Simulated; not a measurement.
# Which phonons couple to the electrons of Rh

Rhodium (Rh) in the cubic space group Fm3̄m, with a = 3.830 Å. Computed with PBE: phonons by linear response on 8 × 8 × 8 wavevectors and couplings interpolated to a 44 × 44 × 44 mesh, at the computed lattice constants.

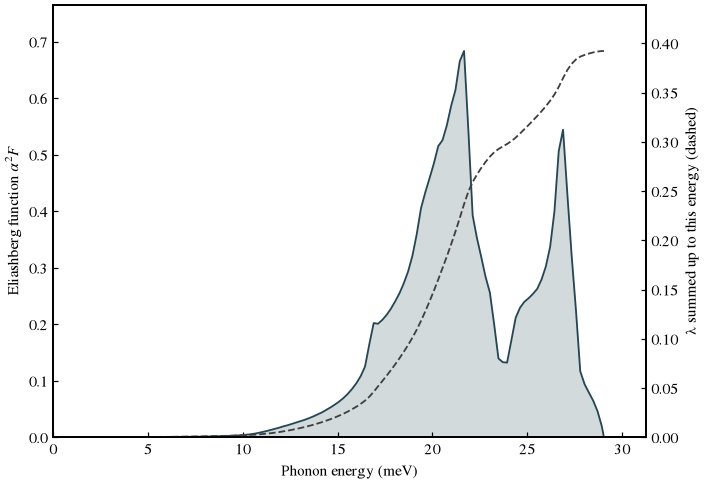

α²F counts the phonons at each energy, weighted by how strongly they scatter electrons at the Fermi level; λ is twice the integral of α²F(ω)/ω. The dashed line ends at λ = 0.39. Half of it comes from phonons under 21.0 meV. The logarithmic mean of the phonon energies, weighted by the coupling, is 20.7 meV. With μ* = 0.1 for the Coulomb repulsion the Allen–Dynes formula turns these numbers into a superconducting transition near 0.9 K, an estimate that depends strongly on λ and μ*.

Run time: 9.7 min on 1 × NVIDIA GB200 (shared by up to 2 runs) with 16 threads of Arm Neoverse V2, shared host (DFPT phonons and electron-phonon coupling, PBE, Rh, 1 atom, k-mesh 24×24×24, cutoff 420 eV, q-mesh 8×8×8, dense mesh 44×44×44).
